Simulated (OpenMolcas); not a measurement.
Multiconfigurational calculation, with input and output: Ti²⁺

Ti²⁺, among 6 point charges of −0.75 e at 1.92 Å, tetragonal octahedron (D4h), axial distortion 1.07, whose field is part of the energies. Computed at this level: state-averaged CASSCF, active space 2 electrons in the shell 3d, basis ANO-RCC-VTZP, DKH2 scalar Hamiltonian, spin-orbit coupling by RASSI with atomic mean-field integrals (OpenMolcas).

**The input**
```
&GATEWAY
Coord
1

Ti 0.0 0.0 0.0
Basis=ANO-RCC-VTZP
Group=XYZ
NoMove
AngMom=0.0 0.0 0.0
AMFI
XField
3 Angstrom 0
1.920000 0.000000 0.000000 -0.750000
0.000000 1.920000 0.000000 -0.750000
0.000000 0.000000 2.054400 -0.750000
&SEWARD
&RASSCF
FileOrb=start.orb
Symmetry=1
Spin=3
nActEl=2 0 0
Inactive=3 6
Ras2=5 0
CIRoot=10 10 1
SDav=10
CIMx=300
Iter=120 100
PrWF=0.3
OrbListing=Nothing
MaxOrb=0
>>> COPY $Project.JobIph JOB001
&RASSCF
FileOrb=start.orb
Symmetry=1
Spin=1
nActEl=2 0 0
Inactive=3 6
Ras2=5 0
CIRoot=15 15 1
SDav=15
CIMx=300
Iter=120 100
PrWF=0.3
OrbListing=Nothing
MaxOrb=0
>>> COPY $Project.JobIph JOB002
&RASSI
NrOfJobIphs=2 10 15
1 2 3 4 5 6 7 8 9 10
1 2 3 4 5 6 7 8 9 10 11 12 13 14 15
IphNames
JOB001
JOB002
EJob
SpinOrbit
DIPRint=1.0
SOCoupling=1000.0
Subsets=2
Property=9
'ANGMOM' 1 'ANGMOM' 2 'ANGMOM' 3 'MLTPL  1' 1 'MLTPL  1' 2 'MLTPL  1' 3
'AMFI' 1 'AMFI' 2 'AMFI' 3
SOProperty=3
'ANGMOM' 1 'ANGMOM' 2 'ANGMOM' 3
```

The file start.orb holds starting orbitals from an earlier step. A driver script formed the levels outside the program, from RASSI's spin-orbit matrix and the active-space energies, averaged over the components of each term or state.

Command:
```bash
OMP_NUM_THREADS=1 MOLCAS_MEM=1689 MOLCAS_PROJECT=a pymolcas a.inp > a.log  # once for each step of the input, in one work folder
```

**Output (extracts)**
```
--- SEWARD ---
Basis set label: TI.ANO-RCC...6S5P3D2F1G.

      Electronic valence basis set:
      ------------------
      Associated Effective Charge  22.000000 au
      Associated Actual Charge     22.000000 au
      Nuclear Model: Point charge

      Shell  nPrim  nBasis  Cartesian Spherical Contaminant
         s      21       6        X
         p      15       5        X
         d      10       3                 X
         f       6       2                 X
         g       4       1                 X
                  Relativistic Douglas-Kroll-Hess integrals:
                    - DKH order of Hamiltonian: 2
                    - DKH order of Properties : 0
                  Atomic mean-field integrals
--- RASSCF ---
Wave function specifications:
      -----------------------------

      Number of closed shell electrons          18
      Number of electrons in active shells       2
      Max number of holes in RAS1 space          0
      Max nr of electrons in RAS3 space          0
      Number of inactive orbitals                9
      Number of active orbitals                  5
      Number of secondary orbitals              45
      Spin quantum number                      1.0
      State symmetry                             1
Orbital specifications:
      -----------------------

      Symmetry species                           1   2
                                                ag  au
      Frozen orbitals                            0   0
      Inactive orbitals                          3   6
      Active orbitals                            5   0
      RAS1 orbitals                              0   0
      RAS2 orbitals                              5   0
      RAS3 orbitals                              0   0
      Secondary orbitals                        22  23
      Deleted orbitals                           0   0
      Number of basis functions                 30  29
      Number of CSFs                            10
      Number of root(s) required                10
      Iter CI   SX   CI       RASSCF       Energy    max ROT     max BLB   max BLB  Level Ln srch  Step   QN
          iter iter root      energy       change     param      element    value   shift minimum  type update
 Nr of preliminary CI iterations:   1
        1   1   11    0  -854.45797013    0.00E+00  -8.90E-02    4  10 2 -5.38E-02*  0.54   0.00    SX    NO
        2   1   10    0  -854.47078865   -1.28E-02* -2.64E-02    6  12 2  3.06E-02*  0.59   0.00    SX    NO
        3   1   10    0  -854.47219115   -1.40E-03* -1.33E-02    8  16 1  5.63E-03*  0.59   0.00    SX    NO
        4   1   10    0  -854.47243781   -2.47E-04* -5.49E-03    6  12 2  3.45E-03*  0.60   0.00    SX    NO
        5   1    9    0  -854.47249066   -5.29E-05*  5.08E-03    6  12 2  1.32E-03*  0.60   1.94    LS   YES
        6   1    8    0  -854.47250695   -1.63E-05*  3.03E-03    3  11 1  7.29E-04*  0.60   1.02    QN   YES
        7   1    8    0  -854.47251041   -3.46E-06*  4.50E-03    6   9 1 -4.24E-04*  0.60   2.50    LS   YES
        8   1    8    0  -854.47251303   -2.62E-06*  4.25E-03    3  11 1 -7.28E-04*  0.60   1.37    QN   YES
        9   1    8    0  -854.47251484   -1.81E-06*  1.09E-03    3  11 1 -2.49E-04*  0.60   1.25    QN   YES
       10   1    7    0  -854.47251503   -1.91E-07*  1.24E-04    4   7 2  9.28E-05   0.60   1.21    QN   YES
       11   1    6    0  -854.47251504   -1.63E-08* -2.88E-05    5   8 2  1.42E-05   0.60   1.20    QN   YES
       12   1    5    0  -854.47251505   -1.31E-09   1.25E-05    3  11 1  5.66E-06   0.60   1.24    QN   YES
      Convergence after 12 iterations
       13   1    5    0  -854.47251505   -1.37E-10   1.25E-05    5   8 2 -2.44E-06   0.60   1.24    QN   YES
      Natural orbitals and occupation numbers for root  1
      sym 1:  -0.000000   0.907550   0.907550   0.092450   0.092450
      Natural orbitals and occupation numbers for root  2
      sym 1:   0.984711   0.984711   0.015289  -0.000000   0.015289
      Natural orbitals and occupation numbers for root  3
      sym 1:  -0.000000   0.984711   0.015289   0.984711   0.015289
::    RASSCF root number  1 Total energy:   -854.50570589
::    RASSCF root number  2 Total energy:   -854.50363069
::    RASSCF root number  3 Total energy:   -854.50363069
::    RASSCF root number  4 Total energy:   -854.48801939
::    RASSCF root number  5 Total energy:   -854.48559661
::    RASSCF root number  6 Total energy:   -854.48559661
::    RASSCF root number  7 Total energy:   -854.46433975
::    RASSCF root number  8 Total energy:   -854.43243679
::    RASSCF root number  9 Total energy:   -854.43243679
::    RASSCF root number 10 Total energy:   -854.42375725
--- RASSCF ---
Wave function specifications:
      -----------------------------

      Number of closed shell electrons          18
      Number of electrons in active shells       2
      Max number of holes in RAS1 space          0
      Max nr of electrons in RAS3 space          0
      Number of inactive orbitals                9
      Number of active orbitals                  5
      Number of secondary orbitals              45
      Spin quantum number                      0.0
      State symmetry                             1
Orbital specifications:
      -----------------------

      Symmetry species                           1   2
                                                ag  au
      Frozen orbitals                            0   0
      Inactive orbitals                          3   6
      Active orbitals                            5   0
      RAS1 orbitals                              0   0
      RAS2 orbitals                              5   0
      RAS3 orbitals                              0   0
      Secondary orbitals                        22  23
      Deleted orbitals                           0   0
      Number of basis functions                 30  29
      Number of CSFs                            15
      Number of root(s) required                15
      Iter CI   SX   CI       RASSCF       Energy    max ROT     max BLB   max BLB  Level Ln srch  Step   QN
          iter iter root      energy       change     param      element    value   shift minimum  type update
 Nr of preliminary CI iterations:   1
        1   1    9    0  -854.41476822    0.00E+00   1.63E-02    8  16 1 -6.66E-03*  0.59   0.00    SX    NO
        2   1   10    0  -854.41552602   -7.58E-04*  6.01E-03    4  12 2 -7.23E-03*  0.58   0.00    SX    NO
        3   1    9    0  -854.41567595   -1.50E-04*  3.16E-03    4  12 2 -2.27E-03*  0.58   0.00    SX    NO
        4   1    9    0  -854.41571121   -3.53E-05*  1.48E-03    6  11 2 -1.28E-03*  0.58   0.00    SX    NO
        5   1    9    0  -854.41572038   -9.17E-06* -1.67E-03    6  11 2 -5.86E-04*  0.58   2.14    LS   YES
        6   1    8    0  -854.41572399   -3.62E-06* -8.90E-04    4  12 2  2.03E-04*  0.58   1.01    QN   YES
        7   1    8    0  -854.41572484   -8.49E-07* -5.07E-03    6   9 1 -1.31E-04*  0.58   2.50    QN   YES
        8   1    7    0  -854.41572714   -2.30E-06* -1.66E-04    4   9 2 -7.47E-05   0.58   1.03    QN   YES
        9   1    6    0  -854.41572716   -2.04E-08* -5.53E-05    3  11 1  2.54E-05   0.58   1.52    QN   YES
       10   1    5    0  -854.41572717   -4.25E-09  -8.38E-06    4  15 2 -5.01E-06   0.58   1.06    QN   YES
      Convergence after 10 iterations
       11   1    5    0  -854.41572717   -8.66E-11  -8.38E-06    4   9 2  2.09E-06   0.58   1.06    QN   YES
      Natural orbitals and occupation numbers for root  1
      sym 1:   0.215155   0.784845  -0.000000   0.215155   0.784845
      Natural orbitals and occupation numbers for root  2
      sym 1:   0.074751   0.074751   0.925249   0.000000   0.925249
      Natural orbitals and occupation numbers for root  3
      sym 1:   0.841938  -0.000000   0.158062   0.158062   0.841938
::    RASSCF root number  1 Total energy:   -854.45393986
::    RASSCF root number  2 Total energy:   -854.45102873
::    RASSCF root number  3 Total energy:   -854.44953797
::    RASSCF root number  4 Total energy:   -854.44953797
::    RASSCF root number  5 Total energy:   -854.44592987
::    RASSCF root number  6 Total energy:   -854.42062936
::    RASSCF root number  7 Total energy:   -854.41884977
::    RASSCF root number  8 Total energy:   -854.41884977
::    RASSCF root number  9 Total energy:   -854.41265663
::    RASSCF root number 10 Total energy:   -854.41135358
::    RASSCF root number 11 Total energy:   -854.41135358
::    RASSCF root number 12 Total energy:   -854.40272225
::    RASSCF root number 13 Total energy:   -854.39772779
::    RASSCF root number 14 Total energy:   -854.39458299
::    RASSCF root number 15 Total energy:   -854.29720736
--- RASSI ---
SPIN-FREE ENERGIES:
  (Shifted by EMIN (a.u.) =       -854.5057058884)

 SF State       Relative EMIN(au)   Rel lowest level(eV)    D:o, cm**(-1)      L_eff

     1             0.0000000000        0.0000000000              0.0000         3.0
     2             0.0020752014        0.0564691056            455.4541         3.0
     3             0.0020752014        0.0564691056            455.4541         3.0
     4             0.0176864966        0.4812740905           3881.7373         3.0
     5             0.0201092737        0.5472012147           4413.4754         3.0
     6             0.0201092737        0.5472012147           4413.4754         3.0
     7             0.0413661360        1.1256299045           9078.8175         3.0
    11             0.0517660324        1.4086255029          11361.3309         2.3
    12             0.0546771574        1.4878412500          12000.2490         2.7
    13             0.0561679212        1.5284069981          12327.4338         2.4
    14             0.0561679212        1.5284069981          12327.4338         2.4
    15             0.0597760158        1.6265882554          13119.3190         2.7
     8             0.0732690993        1.9937537614          16080.7086         1.0
     9             0.0732690993        1.9937537614          16080.7086         1.0
    10             0.0819486384        2.2299360513          17985.6472         1.1
    16             0.0850765251        2.3150501851          18672.1390         3.8
    17             0.0868561180        2.3634753745          19062.7145         3.8
    18             0.0868561180        2.3634753745          19062.7145         3.8
    19             0.0930492633        2.5319994434          20421.9528         3.8
    20             0.0943523043        2.5674569948          20707.9372         3.9
    21             0.0943523043        2.5674569948          20707.9372         3.9
    22             0.1029836411        2.8023276342          22602.2967         4.0
    23             0.1079780946        2.9382336381          23698.4525         3.5
    24             0.1111228982        3.0238081049          24388.6571         3.5
    25             0.2084985305        5.6735340440          45760.1381         0.7
     Dipole printing threshold changed to   1.00000000E+00
Eigenvalues of complex Hamiltonian:
   -----------------------------------
  (Shifted by EMIN (a.u.) =       -854.5057058884)

 SO State       Relative EMIN(au)   Rel lowest level(eV)    D:o, cm**(-1)     J-value

     1            -0.0001944972        0.0000000000              0.0000         2.8
     2            -0.0001085908        0.0023376328             18.8543         2.9
     3            -0.0001085908        0.0023376328             18.8543         2.9
     4             0.0016796701        0.0509986905            411.3322         2.1
     5             0.0017211415        0.0521271855            420.4341         2.2
     6             0.0021429978        0.0636064796            513.0209         2.6
     7             0.0021429978        0.0636064796            513.0209         2.6
     8             0.0023882962        0.0702813877            566.8576         2.3
     9             0.0025484616        0.0746397122            602.0099         2.7
    10             0.0176793102        0.4863710758           3922.8473         2.6
    11             0.0176793102        0.4863710758           3922.8473         2.6
    12             0.0177084052        0.4871627930           3929.2329         2.7
    13             0.0198706111        0.5459994118           4403.7822         2.4
    14             0.0199290703        0.5475901684           4416.6126         2.5
    15             0.0201073519        0.5524414580           4455.7409         2.6
    16             0.0201073519        0.5524414580           4455.7409         2.6
    17             0.0203321368        0.5585581654           4505.0754         2.4
    18             0.0203527135        0.5591180858           4509.5915         2.5
    19             0.0413850612        1.1314374249           9125.6583         2.8
    20             0.0413859954        1.1314628451           9125.8633         2.6
    21             0.0413859954        1.1314628451           9125.8633         2.6
    22             0.0517730178        1.4141081231          11405.5512         1.5
    23             0.0546562568        1.4925650529          12038.3490         2.0
    24             0.0561623444        1.5335477845          12368.8970         2.0
    25             0.0561623444        1.5335477845          12368.8970         2.0
    26             0.0597516867        1.6312187655          13156.6666         2.3
    27             0.0729874088        1.9913811114          16061.5718         0.9
    28             0.0730018665        1.9917745249          16064.7449         1.0
    29             0.0732737683        1.9991733505          16124.4205         1.3
    30             0.0732737683        1.9991733505          16124.4205         1.3
    31             0.0735502910        2.0066979165          16185.1102         1.0
    32             0.0735605682        2.0069775718          16187.3658         1.0
    33             0.0819619767        2.2355915444          18031.2618         1.4
    34             0.0819619767        2.2355915444          18031.2618         1.4
    35             0.0819713100        2.2358455153          18033.3102         1.7
    36             0.0850900697        2.3207112921          18717.7989         3.3
    37             0.0868675582        2.3690792156          19107.9125         3.4
    38             0.0868675582        2.3690792156          19107.9125         3.4
    39             0.0930594253        2.5375685033          20466.8703         3.5
    40             0.0943584767        2.5729174939          20751.9791         3.3
    41             0.0943584767        2.5729174939          20751.9791         3.3
Weights of the five most important spin-orbit-free states for each spin-orbit state.

 SO State  Total energy (au)           Spin-free states, spin, and weights
 -------------------------------------------------------------------------------------------------------
    1        -0.000194       1 1.0  0.9390    2 1.0  0.0296    3 1.0  0.0296    6 1.0  0.0008    5 1.0  0.0008
    2        -0.000109       1 1.0  0.9587    2 1.0  0.0355    3 1.0  0.0050    5 1.0  0.0005    6 1.0  0.0001
    3        -0.000109       1 1.0  0.9587    3 1.0  0.0355    2 1.0  0.0050    6 1.0  0.0005    5 1.0  0.0001
    4         0.001680       3 1.0  0.4983    2 1.0  0.4983    4 1.0  0.0024    6 1.0  0.0005    5 1.0  0.0005
    5         0.001721       2 1.0  0.4995    3 1.0  0.4995    6 1.0  0.0005    5 1.0  0.0005   11 0.0  0.0001
    6         0.002143       3 1.0  0.9581    1 1.0  0.0406    4 1.0  0.0012   14 0.0  0.0000    6 1.0  0.0000
    7         0.002143       2 1.0  0.9581    1 1.0  0.0406    4 1.0  0.0012   13 0.0  0.0000    5 1.0  0.0000
    8         0.002388       2 1.0  0.4995    3 1.0  0.4995    6 1.0  0.0005    5 1.0  0.0005   22 0.0  0.0000
    9         0.002548       3 1.0  0.4699    2 1.0  0.4699    1 1.0  0.0597    5 1.0  0.0002    6 1.0  0.0002
   10         0.017679       4 1.0  0.9955    6 1.0  0.0012    5 1.0  0.0012    7 1.0  0.0006    2 1.0  0.0006
   11         0.017679       4 1.0  0.9955    5 1.0  0.0012    6 1.0  0.0012    7 1.0  0.0006    3 1.0  0.0006
   12         0.017708       4 1.0  0.9922    6 1.0  0.0028    5 1.0  0.0028    3 1.0  0.0011    2 1.0  0.0011
```

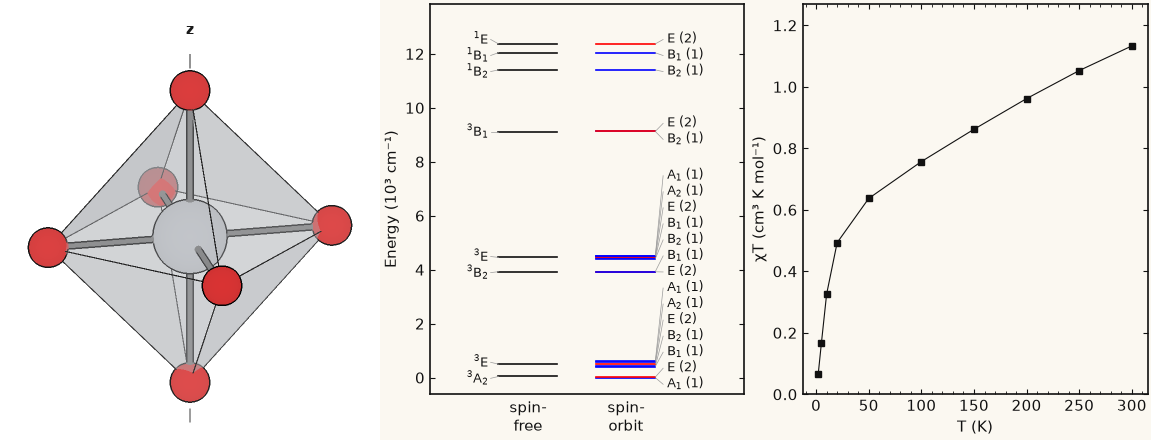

Ti²⁺ (3d²) among 6 point charges of −0.75 e at 1.92 Å, arranged as: tetragonal octahedron (D4h), axial distortion 1.07, with its levels and susceptibility. Labels give the representation in O, Td, D4 or D3 as the site allows (double group for half-integer spin) where it could be assigned and, in brackets, the degeneracy; spin-free states, where drawn, share the zero of the spin-orbit levels. Powder susceptibility by Van Vleck's formula. The ground level is A₁, non-degenerate, 100 % from states of spin multiplicity 3. The next level lies at 19 cm⁻¹ (E). The lowest spin-free state is ³A₂, from the free-ion F term; of the same spin there follow at 455 cm⁻¹ (³E), 3,880 cm⁻¹ (³B₂) and 4,410 cm⁻¹ (³E) above it. χT is 0.0656 cm³ K mol⁻¹ at 2 K and 1.13 at 300 K, an effective moment of 3.01 μB.

**Results in brief**

| quantity | value |
| --- | --- |
| outcome | converged |
| energy of the lowest spin-free term | −854.50571 hartree |
| energy of the lowest spin-orbit level | −854.50590 hartree |
| largest spread among components of a term | 0.0 cm⁻¹ |
| hardware | 1 thread of Arm Neoverse V2, 24 GiB of memory available, shared host |
| wall time | 5.2 s |

**Notes**

Without dynamic correlation the splittings between terms come out too large, often by 20 to 50 %. Limits: point charges lack covalency, field too small at true ligand charges.
